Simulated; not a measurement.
# C₃H₁₄BNSi₂: single points with varied inputs

How do the results and run time of C₃H₁₄BNSi₂ respond when the settings are drawn wide?

The runs use an electronic-structure code, Gaussian basis; the settings change from run to run.

### Step 1. The geometry

The structure was relaxed beforehand with PBE0-D4 in a triple-zeta def2 set.

SMILES `BN([SiH2]C)[SiH](C)C`, 21 atoms, charge 0, spin multiplicity 1.

Atoms are counted from 1 here; the program's logs count them from 0.

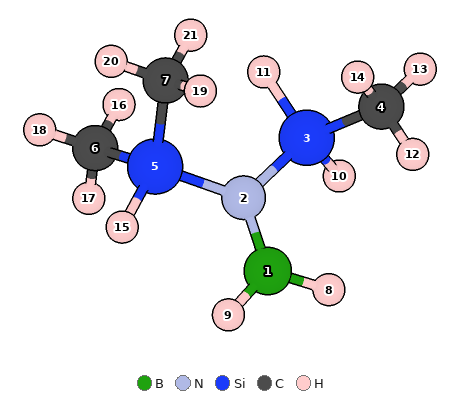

The structure; boron green, nitrogen light blue, silicon blue, carbon dark grey, hydrogen pink; atoms are numbered from 1 in the order of the file.

### Step 2. PBE0/cc-pVTZ-DK

This run has multiplicity 3, atoms shaken by 0.08 Å, D3(BJ) dispersion.

File in.yaml:

```yaml
crystal:
  periodic: [false, false, false]
  atoms:
    - {symbol: B, position_ang: [-0.631209, -2.148794, 0.714340]}
    - {symbol: N, position_ang: [-0.419670, -0.868025, 0.074050]}
    - {symbol: Si, position_ang: [0.120803, -0.914617, -1.482892]}
    - {symbol: C, position_ang: [1.830905, -1.256267, -1.573622]}
    - {symbol: Si, position_ang: [-0.744618, 0.809636, 1.236941]}
    - {symbol: C, position_ang: [-2.006748, 1.607707, 0.354063]}
    - {symbol: C, position_ang: [0.863648, 1.761989, 0.989865]}
    - {symbol: H, position_ang: [-0.265170, -3.100379, 0.263193]}
    - {symbol: H, position_ang: [-1.043260, -2.028188, 1.931156]}
    - {symbol: H, position_ang: [-0.679148, -1.666750, -2.448778]}
    - {symbol: H, position_ang: [0.031750, 0.590890, -1.944224]}
    - {symbol: H, position_ang: [2.108304, -2.263493, -1.328907]}
    - {symbol: H, position_ang: [2.329912, -1.286442, -2.611902]}
    - {symbol: H, position_ang: [2.592143, -0.615717, -0.968830]}
    - {symbol: H, position_ang: [-0.835207, 0.230728, 2.412736]}
    - {symbol: H, position_ang: [-1.810855, 2.117357, -0.741659]}
    - {symbol: H, position_ang: [-2.917166, 1.040352, 0.452279]}
    - {symbol: H, position_ang: [-2.030491, 2.709588, 1.088107]}
    - {symbol: H, position_ang: [1.837685, 1.034200, 1.533701]}
    - {symbol: H, position_ang: [0.797456, 2.548051, 1.594107]}
    - {symbol: H, position_ang: [1.144067, 1.913287, 0.178488]}
basis:
  gaussian: {orbitals: cc-pVTZ-DK}
magnetization: {spin_polarized: true, initial_magnetization: 2}
hamiltonian: {xc: {name: PBE0}, dispersion: d3bj}
output: {forces: true}
```

The run is started by

```console
> dft run in.yaml --threads 4 --pin off --events-out ev --progress --plain --max-ram 66560MiB --backend cuda --devices 0, --max-vram 37GiB
```

What it wrote (excerpt; [...] marks lines left out):

```text
Functional definition: PBE0
  name "PBE0"
  cite "Adamo & Barone, J. Chem. Phys. 110, 6158 (1999) doi:10.1063/1.478522"
  cite "Perdew, Burke & Ernzerhof, Phys. Rev. Lett. 77, 3865 (1996) doi:10.1103/PhysRevLett.77.3865"
  parent pbe
[...]
2323 factors; their error is unknown
[...]
mean field -21277.70948904 eV, -781.9414011728 hartree, gradient 2.9e-5 eV, S^2 2.008026; 4 other end points of the search recorded, 0 dependent functions left out
[...]
reference -21277.70953276 eV, -781.9414027793 hartree; 37, 35 occupied and 377, 379 virtual orbitals, 2323 factors
Total energy: -21278.22687646 eV, -781.9604148096 hartree
Relativity: scalar
Atom 0 at    -0.631209    -2.148794     0.714340 Å, force    -2.186925    -0.289267     4.155257 eV/Å
Atom 1 at    -0.419670    -0.868025     0.074050 Å, force    -0.621632     3.884043     2.437040 eV/Å
Atom 2 at     0.120803    -0.914617    -1.482892 Å, force    -1.490746     3.492836    -3.489469 eV/Å
Atom 3 at     1.830905    -1.256267    -1.573622 Å, force     5.817653    -0.235324    -0.764165 eV/Å
Atom 4 at    -0.744618     0.809636     1.236941 Å, force     4.915810    -1.339307    -5.499267 eV/Å
Atom 5 at    -2.006748     1.607707     0.354063 Å, force    -1.393674     5.629733    -1.219479 eV/Å
Atom 6 at     0.863648     1.761989     0.989865 Å, force    -1.535113    -8.381773    13.155509 eV/Å
Atom 7 at    -0.265170    -3.100379     0.263193 Å, force     1.340371    -2.040322    -0.747836 eV/Å
Atom 8 at    -1.043260    -2.028188     1.931156 Å, force     0.008225    -0.576854    -1.359233 eV/Å
Atom 9 at    -0.679148    -1.666750    -2.448778 Å, force    -0.323265    -0.578587    -0.014138 eV/Å
Atom 10 at     0.031750     0.590890    -1.944224 Å, force    -0.087522    -0.934775     0.121919 eV/Å
Atom 11 at     2.108304    -2.263493    -1.328907 Å, force    -0.209361    -0.824425     0.815174 eV/Å
Atom 12 at     2.329912    -1.286442    -2.611902 Å, force    -1.335612     0.684991     0.982502 eV/Å
Atom 13 at     2.592143    -0.615717    -0.968830 Å, force    -1.711551    -0.816491    -0.797032 eV/Å
Atom 14 at    -0.835207     0.230728     2.412736 Å, force    -0.805612    -1.575946     4.010950 eV/Å
Atom 15 at    -1.810855     2.117357    -0.741659 Å, force    -0.369274    -1.842233     2.822270 eV/Å
Atom 16 at    -2.917166     1.040352     0.452279 Å, force    -0.788477     0.399741    -0.267329 eV/Å
Atom 17 at    -2.030491     2.709588     1.088107 Å, force    -0.468088    -3.114697    -1.884335 eV/Å
Atom 18 at     1.837685     1.034200     1.533701 Å, force    -2.984774     2.078772    -1.504546 eV/Å
Atom 19 at     0.797456     2.548051     1.594107 Å, force     0.091914     3.708031     2.353140 eV/Å
Atom 20 at     1.144067     1.913287     0.178488 Å, force     4.137654     2.671852   -13.306932 eV/Å
Dipole moment:     0.172970     1.172754    -0.117263 e Å
```

It took 13 s on 1 × H100 (card shared with other runs) with 4 threads of AMD EPYC 7R13, shared host; peak host memory 1.1 GiB.

Largest force 15.674 eV/Å, dipole 5.72 D, ⟨S²⟩ 2.008.

### Step 3. r2SCAN/6-31++G**

This run has atoms shaken by 0.03 Å, D3(BJ) with three-body dispersion, high accuracy.

File in.yaml:

```yaml
crystal:
  periodic: [false, false, false]
  atoms:
    - {symbol: B, position_ang: [-0.695719, -2.080034, 0.806312]}
    - {symbol: N, position_ang: [-0.432066, -0.796971, 0.178129]}
    - {symbol: Si, position_ang: [0.170252, -0.820559, -1.460722]}
    - {symbol: C, position_ang: [1.986823, -1.334704, -1.581961]}
    - {symbol: Si, position_ang: [-0.605620, 0.671894, 1.112425]}
    - {symbol: C, position_ang: [-2.054480, 1.656320, 0.437188]}
    - {symbol: C, position_ang: [0.984829, 1.679622, 1.049375]}
    - {symbol: H, position_ang: [-0.511623, -3.047754, 0.027410]}
    - {symbol: H, position_ang: [-1.078299, -2.172722, 1.903332]}
    - {symbol: H, position_ang: [-0.682522, -1.715478, -2.329734]}
    - {symbol: H, position_ang: [0.005737, 0.586185, -1.940725]}
    - {symbol: H, position_ang: [2.076716, -2.306573, -1.173328]}
    - {symbol: H, position_ang: [2.294381, -1.266284, -2.546450]}
    - {symbol: H, position_ang: [2.631380, -0.650939, -0.960711]}
    - {symbol: H, position_ang: [-0.916227, 0.264291, 2.510828]}
    - {symbol: H, position_ang: [-1.889920, 1.916652, -0.614395]}
    - {symbol: H, position_ang: [-2.931615, 1.091571, 0.483167]}
    - {symbol: H, position_ang: [-2.151050, 2.592940, 0.994318]}
    - {symbol: H, position_ang: [1.789743, 1.034626, 1.448640]}
    - {symbol: H, position_ang: [0.804841, 2.554664, 1.616255]}
    - {symbol: H, position_ang: [1.233121, 1.925916, 0.002571]}
basis:
  gaussian: {orbitals: "6-31++G**"}
hamiltonian: {xc: {name: r2SCAN}, dispersion: d3bjatm}
accuracy: high
output: {forces: true}
```

The run is started by

```console
> dft run in.yaml --threads 4 --pin off --events-out ev --progress --plain --max-ram 66560MiB --backend cpu
```

What it wrote (excerpt; [...] marks lines left out):

```text
Functional definition: r2SCAN
  name "r2SCAN"
  cite "Furness, Kaplan, Ning, Perdew & Sun, J. Phys. Chem. Lett. 11, 8208 (2020) doi:10.1021/acs.jpclett.0c02405"
  cite "Furness, Kaplan, Ning, Perdew & Sun, J. Phys. Chem. Lett. 11, 9248 (2020) doi:10.1021/acs.jpclett.0c03077"
  parent r2scan
[...]
4986 factors; integrals over basis functions are off by at most 1.3e-8 eV
[...]
mean field -21258.10190637 eV, -781.2208358000 hartree, gradient 1.8e-8 eV, S^2 0.000000; 0 other end points of the search recorded, 0 dependent functions left out
[...]
reference -21258.10190957 eV, -781.2208359178 hartree; 36, 36 occupied and 189, 189 virtual orbitals, 4986 factors
Total energy: -21258.27927425 eV, -781.2273539493 hartree
Atom 0 at    -0.695719    -2.080034     0.806312 Å, force     0.623601     0.284134    -2.466690 eV/Å
[...]
Atom 11 at     2.076716    -2.306573    -1.173328 Å, force     0.303962    -1.321010     0.262107 eV/Å
Atom 12 at     2.294381    -1.266284    -2.546450 Å, force     1.122255    -0.060675    -3.175013 eV/Å
Atom 13 at     2.631380    -0.650939    -0.960711 Å, force    -0.583085    -0.511211    -0.486281 eV/Å
Atom 14 at    -0.916227     0.264291     2.510828 Å, force     0.092114     0.010723    -0.001888 eV/Å
Atom 15 at    -1.889920     1.916652    -0.614395 Å, force     0.065985     0.032942    -0.014863 eV/Å
Atom 16 at    -2.931615     1.091571     0.483167 Å, force    -1.713770    -0.908070     0.238936 eV/Å
Atom 17 at    -2.151050     2.592940     0.994318 Å, force    -0.226796     0.021350     0.040534 eV/Å
Atom 18 at     1.789743     1.034626     1.448640 Å, force    -0.108468     0.563413     0.071909 eV/Å
Atom 19 at     0.804841     2.554664     1.616255 Å, force     0.272482     1.169016     0.740779 eV/Å
Atom 20 at     1.233121     1.925916     0.002571 Å, force    -0.044903     0.116146     0.321351 eV/Å
Dipole moment:     0.177913     0.237699    -0.058811 e Å
```

It took 23 s on 4 threads of AMD EPYC 7R13, shared host; peak memory 1.8 GiB.

Largest force 4.060 eV/Å, dipole 1.45 D.

### Step 4. B3LYP/aug-cc-pVDZ

This run has multiplicity 3, D3(BJ) dispersion.

File in.yaml:

```yaml
crystal:
  periodic: [false, false, false]
  atoms:
    - {symbol: B, position_ang: [-0.689418, -2.073652, 0.751846]}
    - {symbol: N, position_ang: [-0.418559, -0.812170, 0.192835]}
    - {symbol: Si, position_ang: [0.169891, -0.789831, -1.462055]}
    - {symbol: C, position_ang: [1.955020, -1.309934, -1.555313]}
    - {symbol: Si, position_ang: [-0.619606, 0.676465, 1.112162]}
    - {symbol: C, position_ang: [-2.040592, 1.670667, 0.425173]}
    - {symbol: C, position_ang: [0.965254, 1.663453, 1.052982]}
    - {symbol: H, position_ang: [-0.535092, -3.061729, 0.081249]}
    - {symbol: H, position_ang: [-1.068057, -2.172674, 1.885394]}
    - {symbol: H, position_ang: [-0.678844, -1.676461, -2.297724]}
    - {symbol: H, position_ang: [0.026933, 0.606289, -1.965462]}
    - {symbol: H, position_ang: [2.077036, -2.326076, -1.172491]}
    - {symbol: H, position_ang: [2.311796, -1.289127, -2.588373]}
    - {symbol: H, position_ang: [2.585236, -0.642937, -0.962122]}
    - {symbol: H, position_ang: [-0.911802, 0.274828, 2.512942]}
    - {symbol: H, position_ang: [-1.858200, 1.956824, -0.613820]}
    - {symbol: H, position_ang: [-2.969445, 1.096646, 0.461919]}
    - {symbol: H, position_ang: [-2.185465, 2.585940, 1.005644]}
    - {symbol: H, position_ang: [1.800463, 1.088681, 1.460338]}
    - {symbol: H, position_ang: [0.866250, 2.577638, 1.644565]}
    - {symbol: H, position_ang: [1.217180, 1.957169, 0.030332]}
basis:
  gaussian: {orbitals: aug-cc-pVDZ}
magnetization: {spin_polarized: true, initial_magnetization: 2}
hamiltonian: {xc: {name: B3LYP}, dispersion: d3bj}
output: {forces: true}
```

The run is started by

```console
> dft run in.yaml --threads 4 --pin off --events-out ev --progress --plain --max-ram 66560MiB --backend cuda --devices 0, --max-vram 37GiB
```

What it wrote (excerpt; [...] marks lines left out):

```text
Functional definition: B3LYP
  name "B3LYP"
  cite "Stephens, Devlin, Chabalowski & Frisch, J. Phys. Chem. 98, 11623 (1994) doi:10.1021/j100096a001"
  cite "Becke, Phys. Rev. A 38, 3098 (1988) doi:10.1103/PhysRevA.38.3098"
  cite "Lee, Yang & Parr, Phys. Rev. B 37, 785 (1988) doi:10.1103/PhysRevB.37.785"
  cite "Vosko, Wilk & Nusair, Can. J. Phys. 58, 1200 (1980) doi:10.1139/p80-159"
[...]
2902 factors; integrals over basis functions are off by at most 1.1e-3 eV
[...]
mean field -21259.84101894 eV, -781.2847470084 hartree, gradient 1.2e-5 eV, S^2 2.005918; 4 other end points of the search recorded, 0 dependent functions left out
[...]
reference -21259.84154204 eV, -781.2847662320 hartree; 37, 35 occupied and 258, 260 virtual orbitals, 2902 factors
Total energy: -21260.84321632 eV, -781.3215770827 hartree
[...]
Atom 11 at     2.077036    -2.326076    -1.172491 Å, force    -0.007892    -0.146103     0.089551 eV/Å
Atom 12 at     2.311796    -1.289127    -2.588373 Å, force    -0.106135     0.081009    -0.250403 eV/Å
Atom 13 at     2.585236    -0.642937    -0.962122 Å, force     0.086228     0.124419     0.115611 eV/Å
Atom 14 at    -0.911802     0.274828     2.512942 Å, force    -0.043009    -0.022269     0.035180 eV/Å
Atom 15 at    -1.858200     1.956824    -0.613820 Å, force     0.068327     0.023595    -0.171798 eV/Å
Atom 16 at    -2.969445     1.096646     0.461919 Å, force    -0.150291    -0.111046     0.006017 eV/Å
Atom 17 at    -2.185465     2.585940     1.005644 Å, force     0.120065     0.104852     0.233726 eV/Å
Atom 18 at     1.800463     1.088681     1.460338 Å, force     0.122941    -0.123020     0.079362 eV/Å
Atom 19 at     0.866250     2.577638     1.644565 Å, force    -0.031689     0.171472     0.122623 eV/Å
Atom 20 at     1.217180     1.957169     0.030332 Å, force     0.051900     0.059306    -0.171835 eV/Å
Dipole moment:     0.338298     0.938558    -0.417799 e Å
```

Wall time 19 s (1 × H100 (card shared with other runs) with 4 threads of AMD EPYC 7R13, shared host); peak host memory 0.97 GiB.

Largest force 3.861 eV/Å, dipole 5.20 D, ⟨S²⟩ 2.006.

### Step 5. LC-wPBE/def2-SVP

in.yaml: that of step 4 with these lines changed.

```diff
@@ -25,5 +25,3 @@
 basis:
-  gaussian: {orbitals: aug-cc-pVDZ}
-magnetization: {spin_polarized: true, initial_magnetization: 2}
-hamiltonian: {xc: {name: B3LYP}, dispersion: d3bj}
-output: {forces: true}
+  gaussian: {orbitals: def2-SVP}
+hamiltonian: {xc: {name: LC-wPBE}}
```

The run is started by

```console
> dft run in.yaml --threads 4 --pin off --events-out ev --progress --plain --max-ram 66560MiB --backend cpu
```

What it wrote (excerpt; [...] marks lines left out):

```text
Functional definition: LC-wPBE
  name "LC-wPBE"
  cite "Vydrov & Scuseria, J. Chem. Phys. 125, 234109 (2006) doi:10.1063/1.2409292"
  cite "Heyd & Scuseria, J. Chem. Phys. 120, 7274 (2004) doi:10.1063/1.1668634"
  cite "Ernzerhof & Perdew, J. Chem. Phys. 109, 3313 (1998) doi:10.1063/1.476928"
  cite "Perdew, Burke & Ernzerhof, Phys. Rev. Lett. 77, 3865 (1996) doi:10.1103/PhysRevLett.77.3865"
  parent pbe
[...]
2004 factors; their error is unknown
711 factors; integrals over basis functions are off by at most 2.0e-5 eV
[...]
mean field -21246.61212564 eV, -780.7985941463 hartree, gradient 6.6e-5 eV, S^2 0.000000; 0 other end points of the search recorded, 0 dependent functions left out
reference -21246.61212565 eV, -780.7985941466 hartree; 36, 36 occupied and 140, 140 virtual orbitals, 2004 factors
Total energy: -21246.61212565 eV, -780.7985941466 hartree
```

Wall time 2.1 s (4 threads of AMD EPYC 7R13, shared host); peak memory 0.45 GiB.

### Step 6. PBE-QIDH/aug-cc-pVTZ

Set apart from the defaults: atoms shaken by 0.03 Å.

File in.yaml:

```yaml
crystal:
  periodic: [false, false, false]
  atoms:
    - {symbol: B, position_ang: [-0.687568, -2.052721, 0.773719]}
    - {symbol: N, position_ang: [-0.422018, -0.805425, 0.252912]}
    - {symbol: Si, position_ang: [0.197253, -0.799102, -1.409761]}
    - {symbol: C, position_ang: [1.933132, -1.327199, -1.518233]}
    - {symbol: Si, position_ang: [-0.590695, 0.659128, 1.176689]}
    - {symbol: C, position_ang: [-2.075923, 1.712299, 0.471908]}
    - {symbol: C, position_ang: [0.905171, 1.733641, 1.066831]}
    - {symbol: H, position_ang: [-0.584474, -3.106432, 0.106121]}
    - {symbol: H, position_ang: [-1.045337, -2.216199, 1.867132]}
    - {symbol: H, position_ang: [-0.622927, -1.693002, -2.321545]}
    - {symbol: H, position_ang: [0.026687, 0.628344, -1.970632]}
    - {symbol: H, position_ang: [2.108382, -2.377964, -1.160891]}
    - {symbol: H, position_ang: [2.303499, -1.294732, -2.587704]}
    - {symbol: H, position_ang: [2.613620, -0.647012, -0.946176]}
    - {symbol: H, position_ang: [-0.900743, 0.264024, 2.537402]}
    - {symbol: H, position_ang: [-1.868530, 1.923811, -0.639431]}
    - {symbol: H, position_ang: [-2.921065, 1.068699, 0.442024]}
    - {symbol: H, position_ang: [-2.238128, 2.641811, 0.952013]}
    - {symbol: H, position_ang: [1.783504, 1.019788, 1.461637]}
    - {symbol: H, position_ang: [0.901017, 2.578907, 1.661792]}
    - {symbol: H, position_ang: [1.214788, 1.943114, -0.005475]}
basis:
  gaussian: {orbitals: aug-cc-pVTZ}
hamiltonian: {xc: {name: PBE-QIDH}}
```

The run is started by

```console
> dft run in.yaml --threads 4 --pin off --events-out ev --progress --plain --max-ram 66560MiB --backend cuda --devices 0, --max-vram 37GiB
```

What it wrote (excerpt; [...] marks lines left out):

```text
Functional definition: PBE-QIDH
  name "PBE-QIDH"
  cite "Brémond, Sancho-García, Pérez-Jiménez & Adamo, J. Chem. Phys. 141, 031101 (2014) doi:10.1063/1.4890314"
  cite "Perdew, Burke & Ernzerhof, Phys. Rev. Lett. 77, 3865 (1996) doi:10.1103/PhysRevLett.77.3865"
[...]
3623 factors; integrals over basis functions are off by at most 1.2e-3 eV
[...]
mean field -21235.87078539 eV, -780.4038571730 hartree, gradient 3.7e-6 eV, S^2 0.000000; 0 other end points of the search recorded, 0 dependent functions left out
15 core orbitals not correlated: weight in the atoms' cores, before any rotation towards them, 1.000 or more for the frozen orbitals, at most 0.000 for the correlated occupied ones
reference -21235.87081152 eV, -780.4038581332 hartree; 21, 21 occupied and 616, 616 virtual orbitals, 3623 factors
second order -34.48767323 eV of doubles, -0.00000000 eV of singles
Total energy: -21247.36670260 eV, -780.8263243380 hartree
```

It took 12 s on 1 × H100 (card shared with other runs) with 4 threads of AMD EPYC 7R13, shared host; peak host memory 5.8 GiB.

### Step 7. wB97M-V/aug-cc-pVTZ

Options: relativity set to none, the search for lower states set to light.

File in.yaml:

```yaml
crystal:
  periodic: [false, false, false]
  atoms:
    - {symbol: B, position_ang: [-0.689418, -2.073652, 0.751846]}
    - {symbol: N, position_ang: [-0.418559, -0.812170, 0.192835]}
    - {symbol: Si, position_ang: [0.169891, -0.789831, -1.462055]}
    - {symbol: C, position_ang: [1.955020, -1.309934, -1.555313]}
    - {symbol: Si, position_ang: [-0.619606, 0.676465, 1.112162]}
    - {symbol: C, position_ang: [-2.040592, 1.670667, 0.425173]}
    - {symbol: C, position_ang: [0.965254, 1.663453, 1.052982]}
    - {symbol: H, position_ang: [-0.535092, -3.061729, 0.081249]}
    - {symbol: H, position_ang: [-1.068057, -2.172674, 1.885394]}
    - {symbol: H, position_ang: [-0.678844, -1.676461, -2.297724]}
    - {symbol: H, position_ang: [0.026933, 0.606289, -1.965462]}
    - {symbol: H, position_ang: [2.077036, -2.326076, -1.172491]}
    - {symbol: H, position_ang: [2.311796, -1.289127, -2.588373]}
    - {symbol: H, position_ang: [2.585236, -0.642937, -0.962122]}
    - {symbol: H, position_ang: [-0.911802, 0.274828, 2.512942]}
    - {symbol: H, position_ang: [-1.858200, 1.956824, -0.613820]}
    - {symbol: H, position_ang: [-2.969445, 1.096646, 0.461919]}
    - {symbol: H, position_ang: [-2.185465, 2.585940, 1.005644]}
    - {symbol: H, position_ang: [1.800463, 1.088681, 1.460338]}
    - {symbol: H, position_ang: [0.866250, 2.577638, 1.644565]}
    - {symbol: H, position_ang: [1.217180, 1.957169, 0.030332]}
basis:
  gaussian: {orbitals: aug-cc-pVTZ}
hamiltonian: {xc: {name: wB97M-V}, pseudopotentials: {relativity: none}}
scf: {lower_state_search: light}
output: {forces: true}
```

Launched as before.

What it wrote (excerpt; [...] marks lines left out):

```text
Functional definition: wB97M-V
  name "wB97M-V"
  cite "Mardirossian & Head-Gordon, J. Chem. Phys. 144, 214110 (2016) doi:10.1063/1.4952647"
  cite "Becke, J. Chem. Phys. 107, 8554 (1997) doi:10.1063/1.475007"
  cite "Vydrov & Van Voorhis, J. Chem. Phys. 133, 244103 (2010) doi:10.1063/1.3521275"
  # Of w^i u^j: cxij and so on, Table III.
[...]
  gx(w, u) = 1 - cx + cx01*u + cx10*w
  gss(w, u) = css00 + css04*u^4 + css10*w + css20*w^2 + css43*w^4*u^3
  gos(w, u) = cos00 + cos10*w + (cos20 + cos21*u)*w^2 + (cos60 + cos61*u)*w^6
[...]
      + integral(e_c_pw_mod_opposite_spin*gos(b97_w_opposite, b97_u_opposite)) + vv10(b, c)
2601 factors; their error is unknown
1061 factors; integrals over basis functions are off by at most 2.0e-5 eV
[...]
Atom 11 at     2.077036    -2.326076    -1.172491 Å, force    -0.010525     0.078053    -0.027188 eV/Å
Atom 12 at     2.311796    -1.289127    -2.588373 Å, force    -0.025822    -0.001619     0.083082 eV/Å
Atom 13 at     2.585236    -0.642937    -0.962122 Å, force    -0.045203    -0.047478    -0.041174 eV/Å
Atom 14 at    -0.911802     0.274828     2.512942 Å, force     0.017688     0.026271    -0.085141 eV/Å
Atom 15 at    -1.858200     1.956824    -0.613820 Å, force    -0.009713    -0.019303     0.069243 eV/Å
Atom 16 at    -2.969445     1.096646     0.461919 Å, force     0.067692     0.041955    -0.002962 eV/Å
Atom 17 at    -2.185465     2.585940     1.005644 Å, force     0.010200    -0.065833    -0.044663 eV/Å
Atom 18 at     1.800463     1.088681     1.460338 Å, force    -0.057145     0.040064    -0.028570 eV/Å
Atom 19 at     0.866250     2.577638     1.644565 Å, force     0.008847    -0.065210    -0.044395 eV/Å
Atom 20 at     1.217180     1.957169     0.030332 Å, force    -0.016350    -0.020391     0.061748 eV/Å
Dipole moment:     0.179130     0.286978    -0.113285 e Å
```

Run time: 13 s. Hardware: 1 × H100 (card shared with other runs) with 4 threads of AMD EPYC 7R13, shared host; peak host memory 1.5 GiB.

Largest force 0.288 eV/Å, dipole 1.71 D.

(Part 1 of 2 ends here.)
